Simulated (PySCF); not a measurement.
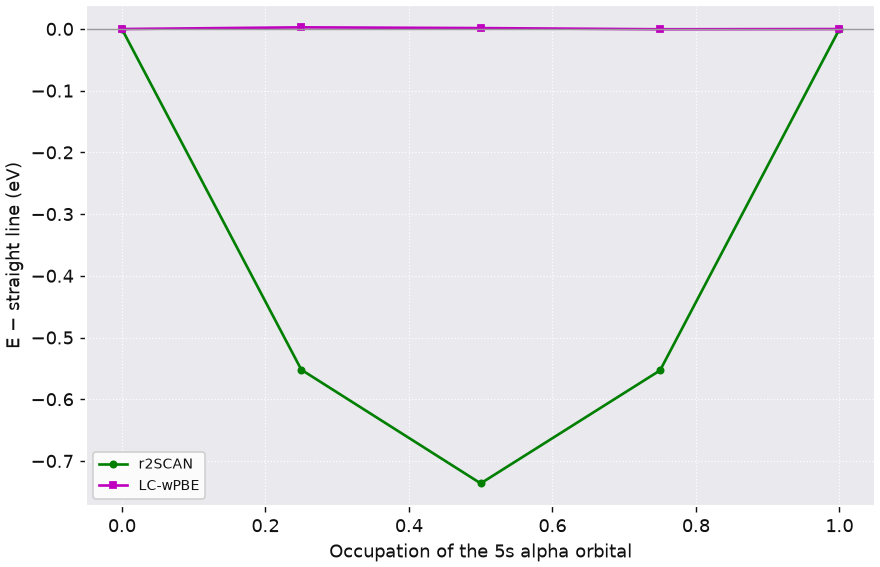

One 5s alpha orbital of neutral molybdenum ([Kr] 4d⁵ 5s) is emptied in steps. The plot gives the energy less the straight line between the integer ends. PySCF, jorge-DZP-DKH, spin-free X2C-1e, unrestricted single determinants, no spin-orbit coupling.

Question: Describe the curvature of each method.

Answer: r2SCAN: convex (delocalisation error), largest departure −0.74 eV, removal energy 8.098 eV; LC-wPBE: nearly straight, largest departure 0.0027 eV, removal energy 7.392 eV. The measured removal energy is 7.092 eV. The exact energy is a straight line between whole electron numbers.

Run times: of two timed runs behind this, the shorter needed 6.5 s of wall time and the longer 9 s, on one thread of Arm Neoverse V1. The hosts were shared with other jobs, which can slow a run.
